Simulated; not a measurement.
# Charge states of W_Hf in HfO₂

W on a Hf site (W_Hf) in HfO₂ (P2₁/c), in a supercell of 96 atoms. The energies are r²SCAN results of an electronic-structure code. Formation energies are given with chemical potentials of the pure elements. For Hf that is the Hf-rich limit. Other conditions shift all charge states alike, by an amount that depends on the compounds of W too. Each straight piece belongs to one charge state, whose charge is the slope; dots mark the transition levels.

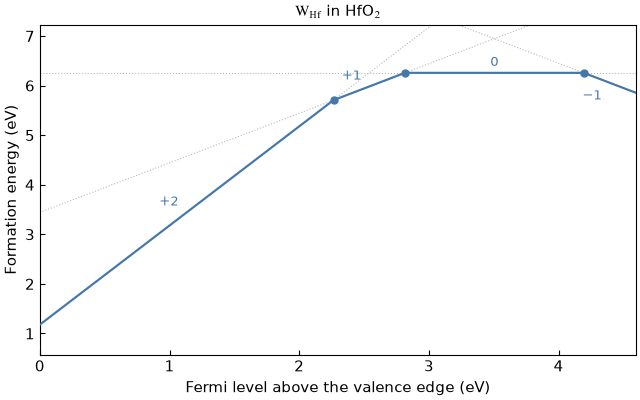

As the Fermi level rises through the gap, the lowest state goes +2 → +1 → 0 → −1. The transition levels are ε(+2/+1) = 2.26 eV, ε(+1/0) = 2.82 eV and ε(0/−1) = 4.19 eV above the valence edge.

Charge states from +2 to −1 were run. The corrections for finite cell size reach 0.23 eV. The gap is 4.60 eV in r²SCAN, as a rule still less than the measured one. The chemical potential of W is that of the pure element; where a compound with the host's elements holds it more firmly, the true limit is lower, which raises all these energies alike and leaves the levels alone.

Unless a measurement is named, the values are calculated.

Wall times in the study that this comes from, which may hold more runs than are used here, on shared hosts:

| run | level | formula | atoms | charge | k-mesh | cutoff | hardware | runs | wall time |
| --- | --- | --- | --- | --- | --- | --- | --- | --- | --- |
| cell relaxation | r2SCAN | HfO2 | 12 | 0 | 6×6×6 | 500 eV | 1 × NVIDIA GB200 (shared by up to 2 runs) with 32 threads of Arm Neoverse V2 | 1 | 7.6 s |
| SCF | r2SCAN | HfO2 | 12 | 0 | 6×6×6 | 500 eV | 1 × NVIDIA GB200 (shared by up to 2 runs) with 32 threads of Arm Neoverse V2 | 1 | 2.1 s |
| SCF | r2SCAN | HfO2 | 96 | 0 | 1×1×1 | 500 eV | 1 × NVIDIA GB200 (shared by up to 2 runs) with 32 threads of Arm Neoverse V2 | 1 | 2 s |
| relaxation of atoms | r2SCAN | HfO2 | 96 | 0 | 1×1×1 | 500 eV | 1 × NVIDIA GB200 (shared by up to 2 runs) with 32 threads of Arm Neoverse V2 | 2 | 3 to 6.8 s each |
| relaxation of atoms | r2SCAN, spin-polarised | Hf31WO64 | 96 | -1 to +1 | 1×1×1 | 500 eV | 1 × NVIDIA GB200 (shared by up to 2 runs) with 32 threads of Arm Neoverse V2 | 4 | 15 to 23 s each |
| relaxation of atoms | r2SCAN | Hf31WO64 | 96 | 0 to +2 | 1×1×1 | 500 eV | 1 × NVIDIA GB200 (shared by up to 2 runs) with 32 threads of Arm Neoverse V2 | 2 | 15 to 16 s each |
| relaxation of atoms | r2SCAN | HfO2 | 24 | 0 | 1×2×2 | 500 eV | 1 × NVIDIA GB200 (shared by up to 2 runs) with 32 threads of Arm Neoverse V2 | 1 | 2.1 s |
| SCF and bands | r2SCAN | HfO2 | 12 | 0 | 6×6×6 | 500 eV | 1 × NVIDIA GB200 (shared by up to 2 runs) with 32 threads of Arm Neoverse V2 | 2 | 7.5 to 11 s each |
| SCF and fields at the nuclei, from a saved state | r2SCAN, spin-polarised | Hf31WO64 | 96 | -1 to +1 | 2×2×2 | 500 eV | 1 × NVIDIA GB200 (shared by up to 2 runs) with 32 threads of Arm Neoverse V2 | 4 | 16 to 17 s each |
| SCF, from a saved state | r2SCAN | Hf31WO64 | 96 | 0 to +2 | 2×2×2 | 500 eV | 1 × NVIDIA GB200 (shared by up to 2 runs) with 32 threads of Arm Neoverse V2 | 6 | 6.6 to 9.4 s each |
| SCF | r2SCAN | HfO2 | 24 | 0 | 2×4×4 | 500 eV | 1 × NVIDIA GB200 (shared by up to 2 runs) with 32 threads of Arm Neoverse V2 | 1 | 1.8 s |
| place-levels (post-processing) | r2SCAN | Hf31WO64 | 96 | 0 | – | – | 32 threads of Arm Neoverse V2 | 1 | 0.7 s |

Each time is that of one step. Some steps read the files of earlier runs, which need not all be listed here.
